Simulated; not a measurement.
# Charge state +1 of V_Al in AlN (F-43m), part 2 of 2

Aim: the structure, spin and electronic states of V_Al in AlN (F-43m) with charge +1. The model is a cell of 54 host atoms with 1 Al taken out.

Plane-wave PAW DFT, r2SCAN; relaxation and single points of a defect supercell at fixed charge in a uniform background.

So far: The starting structure; Relaxation, r2SCAN.

## (2) Relaxation, r2SCAN (continued)

Level of this step: plane-wave PAW DFT, r2SCAN; relaxation of all atoms of a defect supercell at fixed charge in a uniform background; PAW set soft_1.

Relaxation path:

```
step  energy less that of the first step (eV)  largest force component (eV/Å)
   1                                   0.0000                          2.2652
   2                                  -1.9452                          1.2359
   3                                  -2.5866                          0.3573
   4                                  -2.6281                          0.0805
   5                                  -2.6306                          0.0222
   6                                  -2.6310                          0.0121
```

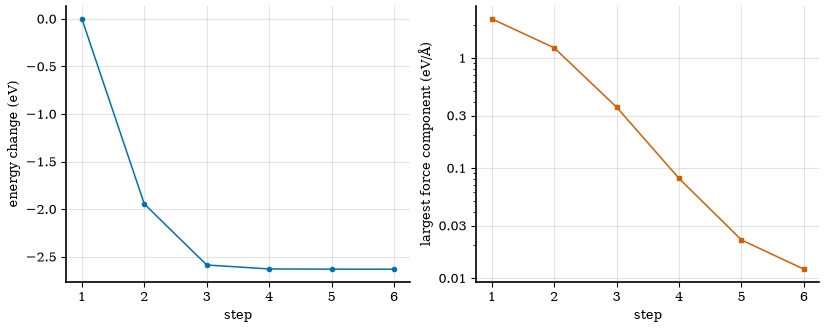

Energy and largest force along the relaxation.

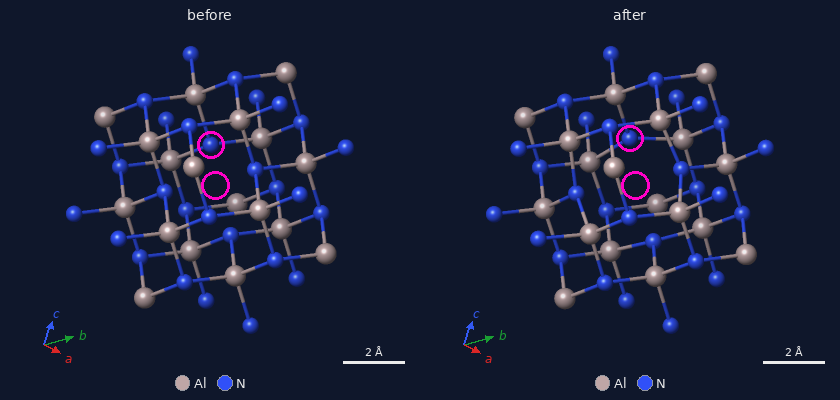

Before and after: the atoms that start within 5 Å of the centre. N18, which moves most, is ringed if it is among them. A ring with no atom in it marks the empty centre.

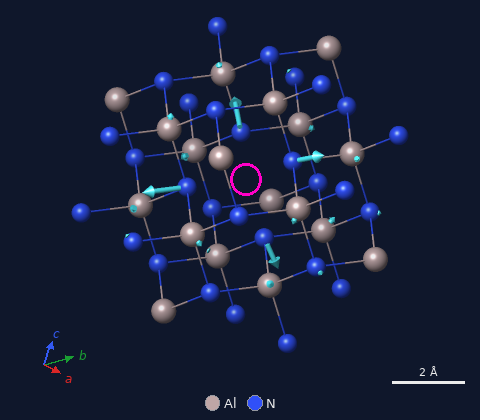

Displacements in the relaxation from the typed sites near the centre, exaggerated, the mean shift taken out; the longest in the cell stands for 0.34 Å. A ring marks the centre wherever it is empty.

The atoms that moved most (Å, from the sites as typed, ahead of the random displacement, the mean shift of all atoms taken out):

```
atom      dx      dy      dz  length
 N18   0.178  -0.210  -0.207   0.345
 N30  -0.185   0.178  -0.187   0.318
 N35   0.127   0.142   0.177   0.260
 N34  -0.108  -0.111   0.147   0.214
Al17  -0.050  -0.033  -0.032   0.068
Al21   0.054   0.005   0.010   0.056
Al29  -0.025  -0.040  -0.026   0.054
Al25   0.043   0.019  -0.017   0.050
```

The largest force component ends at 0.0121 eV/Å, within the tolerance of 0.02 eV/Å. The energy fell by 2.63 eV, counted from the randomly displaced start.

The atoms nearest to the centre after the run:

```
atom  distance (Å)
 N34         2.108
 N35         2.150
 N30         2.213
 N18         2.229
Al31         3.093
Al33         3.093
Al21         3.094
Al23         3.095
Al52         3.100
Al50         3.101
 Al5         3.105
Al13         3.112
Al46         3.114
Al25         3.115
Al29         3.128
Al17         3.131
```

## (3) Levels and charges at this geometry

Defect states can disperse in a cell of this size, so the energy is taken again at a 2×2×2 shifted mesh, on the relaxed structure. This run also reports how far each state near the gap is spread.

The sampling is now a 2×2×2 shifted mesh.

File qp1.point/input.yaml:

```yaml
crystal:
  checkpoint: "../qp1.relax_smeared.run"
  host: checkpoint
total_charge: 1
basis:
  ecutwfc: 500
  xc_grid: 2
hamiltonian:
  xc: r2scan
  pseudopotentials: { kind: paw, paw: { folder: soft_1 } }
kpoints:
  mp_grid: { grid: [2, 2, 2], shift: [0.5, 0.5, 0.5] }
scf:
  occupations: { method: fermi_dirac, width: 0.01 }
  max_iter: 100
output:
  forces: true
  eigenvalues: true
  charged_corrections:
    epsilon: 4.64
    static_epsilon: 8.51
    defect_position: [0.333333, 0.666667, 0.666667]
  eigenstates: { localisation: true }
  populations: true
  band_densities: [{ bands: [v1, v1] }, { bands: [c1, c1] }]
  write_density: true
  write_potential: true
  volumetric_format: npy
checkpoint:
  read: "../qp1.relax_smeared.run"
  write: "../qp1.point.run"
  compress: false
  write_wavefunctions: false
  write_every: 100000
```

Launch:

```
$ dft run input.yaml --threads 4 --pin off --max-ram 7536MiB --backend cpu --events-out ev --progress --plain --runs-dir out
```

Numbers of over 12 decimals in the logs are rounded to 6 here.

Output:

```text
[...]
crystal.checkpoint: the structure is that of <dir>, a `relax` run, at its step 6: its result, under r2scan at a charge of 1 e; 53 atoms read, 0 with a starting moment; crystal.structure_sha256 for this input is
[...]
Crystal: 53 atoms, lattice volume = 563.102 Å³
Basis set: ecut = 500 eV, 14331 PW (Γ), exchange–correlation on 144×144×144 points (8 copies of the dense FFT grid, shifted against one another)
Bands: 159, of which v1, the nominal top of the filled ones, is band 106 counted from 1 (105 counted from 0)
Symmetry: 1 space group operations
[...]
k-points: 4 of 8 (time reversal used)
[...]
Stability of the state it starts from, as read at its close in the unpolarized treatment: not read negative (Ritz values of 1 − χ₀K, real part plus size of imaginary part, from 1.0 to 1.7, by its mixing steps under no symmetry)
[...]
SCF iter  11: F=-24523.898343 eV  HF=-24523.898343 eV  |F-HF|=1.16e-8  |Δ(HF+E_count)|=   1.71e-7  Δρ=2.97e-6  dr2=5.26e-8  dr2_τ=4.52e-9  ethr=4.72e-11  ⟨swp⟩=15.5  Hψ=5526  notcnv=0
SCF 1 converged in 11 iterations: F = -24523.898343 eV  dr2 = 5.26e-8
[...]
SCF converged after 11 iterations
Free energy (F): -24523.898343 eV
[...]
Internal energy: -24523.898316 eV  (E = F + TS)
E sigma→0 (E₀):  -24523.898330 eV
Entropy (-TS):   -0.000027 eV (-0.001 meV/atom)
Fermi energy:    6.796836 eV
[...]
--- Forces (eV/Å), atoms counted from 1 ---
  atom   1  Al     0.04677937     0.02674138     0.04143042
  atom   2  N     -0.05549092    -0.03021480    -0.05616334
  [... 15 atoms left out ...]
  atom  18  N      0.05187736     0.22194634     0.21786746
  [... 2 atoms left out ...]
  atom  21  Al    -0.08101809    -0.03364514     0.01561667
  [... 1 atom left out ...]
  atom  23  Al     0.14795230    -0.19115067     0.06245829
  [... 6 atoms left out ...]
  atom  30  N      0.11672312    -0.01691715     0.13169051
  atom  31  Al     0.00751645    -0.00197854    -0.20892139
  [... 1 atom left out ...]
  atom  33  Al     0.15614065     0.15805633    -0.02400661
  atom  34  N     -0.18035512    -0.17993868    -0.13036692
  atom  35  N      0.16108705     0.04209701    -0.26207561
  [... 14 atoms left out ...]
  atom  50  Al    -0.01483092    -0.02846768    -0.00875791
  [... 1 atom left out ...]
  atom  52  Al    -0.12813795     0.21249933     0.12815034
  [... 1 atom left out ...]
  max |Σ_I F_I| component: 1.88e-2 eV/Å
--- Charged-cell corrections in eV (Makov–Payne, q = +1.000 e, ε = 4.640 of the electrons, 8.510 with the ions) ---
[...]
E_corr1          = +0.542727  (monopole, q²α_M/2εL)
  F Makov-Payne    = n/a  (the rows are of the electrons' constant alone; dft place-levels tells what screens the charge)
[...]
--- Band table (eV) ---
[...]
[... further k-points left out ...]
--- Löwdin populations: 53 sites ---
  site symbol       q [e]
     0     Al      1.8706
     1      N      6.0390
  [... 15 atoms left out ...]
    17      N      5.7622
  [... 2 atoms left out ...]
    20     Al      1.8726
  [... 1 atom left out ...]
    22     Al      1.8690
  [... 6 atoms left out ...]
    29      N      5.7640
    30     Al      1.8672
  [... 1 atom left out ...]
    32     Al      1.8670
    33      N      5.7802
    34      N      5.8012
  [... 14 atoms left out ...]
    49     Al      1.8725
  [... 1 atom left out ...]
    51     Al      1.8695
  [... 1 atom left out ...]
  spilling = 0.007873 (of n_electrons = 212.000000)
--- Band densities, each state counted as filled ---
  window                                       electrons  max residual (eV)  cut levels
  bands: [v1, v1]                               2.000000             1.1e-9           0
  bands: [c1, c1]                               2.000000             4.6e-5           0
```

Run time: 46 s. Hardware: 4 threads of Arm Neoverse V2, shared host; peak memory 2.4 GiB.

Under r2SCAN at a 2×2×2 shifted mesh the largest force component on this structure is 0.26 eV/Å, so it isn't at rest in these settings.

States next to the filling edge at the first k-point, on the run's own zero (eigenstates.tsv). The participation number counts the atoms that a state is spread over, of 53; bands count from 0.

```
spin  band  energy (eV)  occupation  participation  largest share on  share
both   100        5.926        2.00           27.1               N41   0.08
both   101        5.960        2.00           31.0               N12   0.06
both   102        5.967        2.00           30.2               N28   0.06
both   103        6.157        2.00           26.7               N37   0.06
both   104        6.170        2.00           26.4               N10   0.06
both   105        6.715        2.00            3.7               N35   0.49
both   106        6.955        0.00            4.8               N34   0.40
both   107        6.973        0.00            4.6               N18   0.35
both   108       11.558        0.00           47.5               Al9   0.03
both   109       11.676        0.00           47.0               Al9   0.04
both   110       11.693        0.00           46.3               Al9   0.04
```

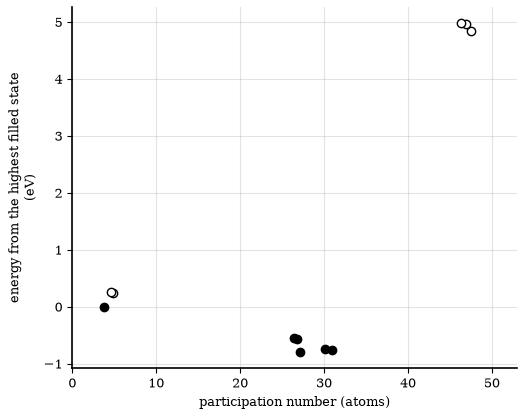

States next to the filling edge at the first k-point: energy against spread. Filled marks are occupied, open marks empty.

Under r2SCAN at the first k-point of a 2×2×2 shifted mesh, the highest filled state is spread over 4 of 53 atoms, and the lowest empty one, 0.24 eV above it, is spread over 5 of 53 atoms.

Valence electrons by atom (Löwdin), nearest atoms first, with the excess over far atoms of the same element, which can also hold differences between inequivalent host sites (the log counts sites from 0):

```
atom  distance from the centre (Å)  electrons  excess
 N34                          2.11      5.780  -0.233
 N35                          2.15      5.801  -0.212
 N30                          2.21      5.764  -0.249
 N18                          2.23      5.762  -0.251
Al31                          3.09      1.867  -0.002
Al33                          3.09      1.867  -0.002
Al21                          3.09      1.873   0.004
Al23                          3.09      1.869   0.000
```

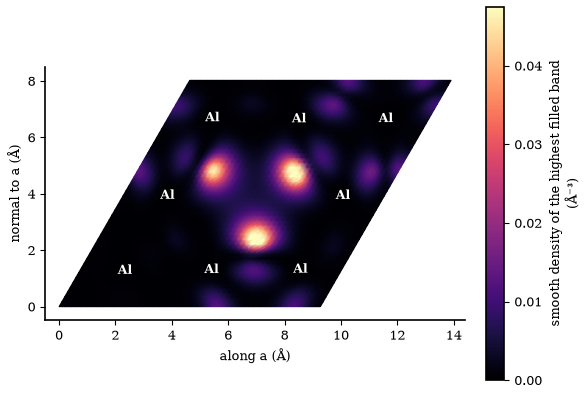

Smooth density of the highest filled band in the ac plane at fractional y = 0.667, through the centre, with atoms of Al within 0.45 Å of it.

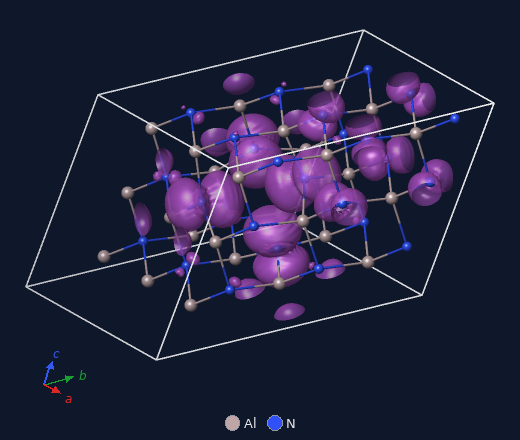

Surface of smooth density of the highest filled band = 0.011 Å⁻³, which holds about 70 % of the integral of its size.

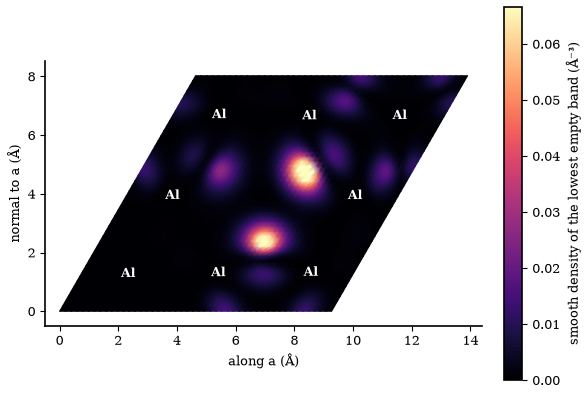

Smooth density of the lowest empty band in the ac plane at fractional y = 0.667, through the centre, with atoms of Al within 0.45 Å of it.

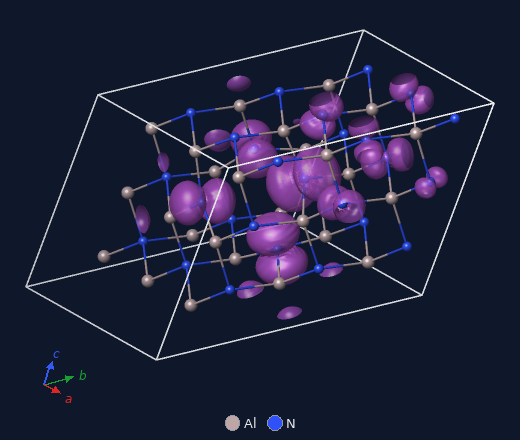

Surface of smooth density of the lowest empty band = 0.018 Å⁻³, which holds about 70 % of the integral of its size.

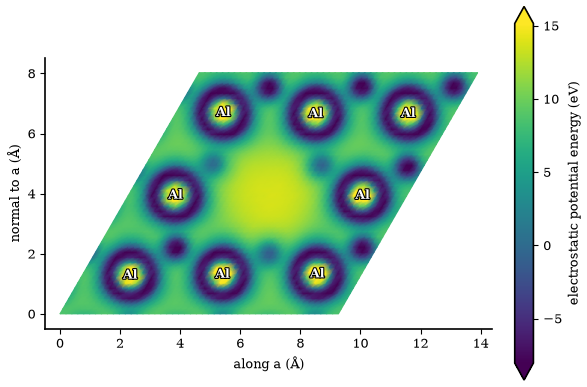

Electrostatic potential energy in the ac plane at fractional y = 0.667, through the centre, with atoms of Al within 0.45 Å of it. With pseudopotentials it is smooth inside the atoms' cores, unlike the true potential.

From the caveats of place-levels on the r2SCAN run of this state at a 2×2×2 shifted mesh, each cut to its opening words:

- charge +1: it parts from the run at its places by a charge that spreads by about 2 Å along one vector (1.3 Å or more is wide), by its potential at epsilon 4.64, taken for [...]
- charge +1: its alignment with the host at atomic sites is doubtful: the mean over the far sites moves by -0.2816 eV from their farther parts to their nearer, more than [...]
- charge +1: the host's ions (past the first shell or, of a walk that freed a part, those that it held) aren't shown at rest: they stand up to 0.066 Å off their sites, 0.69 [...]

## (4) Outcome

```yaml
charge: +1
total_moment: none, the run has no spin polarisation
energy_over_the_lowest_state_of_this_charge_uncorrected: 1.23 eV
energy_gained_in_the_first_finished_relaxation_of_this_state_as_set_up: 2.63 eV, from the randomly displaced start
largest_displacement_from_the_ideal_sites: 0.34 Å
atoms_nearest_to_the_centre: N 2.11, N 2.15, N 2.21, N 2.23, Al 3.09, Al 3.09, Al 3.09, Al 3.09, Al 3.10, Al 3.10, Al 3.11, Al 3.11, Al 3.11, Al 3.11 Å
correction_by_place_levels_image_charge_and_alignment_r2scan: -0.22 eV
highest_filled_state_at_the_first_k_point: spread over 4 of 53 atoms
lowest_empty_state_at_the_first_k_point: 0.24 eV above it, spread over 5 of 53 atoms
```

What this shows: At charge +1 the cell relaxes by 2.63 eV from its start (a figure that depends in part on that start) in its first finished relaxation; after the last one (r2SCAN) atoms stand up to 0.34 Å from the ideal sites; at the first k-point the highest filled state is spread over 4 of 53 atoms and the lowest empty one lies 0.24 eV above it. place-levels (r2SCAN) holds charge +1 at 2 μB (lowest) and 0 μB (1.11 eV over the lowest), and puts (+1/0) at 0.49 eV above the valence top, with a gap of 3.92 eV. Another run of this charge, with another spin or start, lies 1.23 eV lower under r2SCAN at a 2×2×2 shifted mesh, so this is not the ground state. The energy fell by 2.631 eV from the randomly displaced start; against the sites as typed, N18 ends farthest off, by 0.34 Å, once the mean shift is taken out. Fixed occupations did not converge here, and a width of 0.01 eV did. Limits: r2SCAN makes the gap too small and tends to spread out bound carriers; force components of up to 0.26 eV/Å remain in a run at the final settings.

[Logs are printed without paths, hosts, clocks, repeated set-up lines and the standing remarks that a program may print on its own settings, such as how far it seeks lower states.]

[Hosts, paths, dates, database ids (printed as entryN), source tags and the programs' standing remarks are cut or masked in the printed files.]

[A defect's name tells the site on which it was built; relaxed atoms can leave that site.]

[For some hosts the program warned that the k-mesh of the response run may be too coarse for force constants and the static dielectric constant; such warnings are not shown here.]
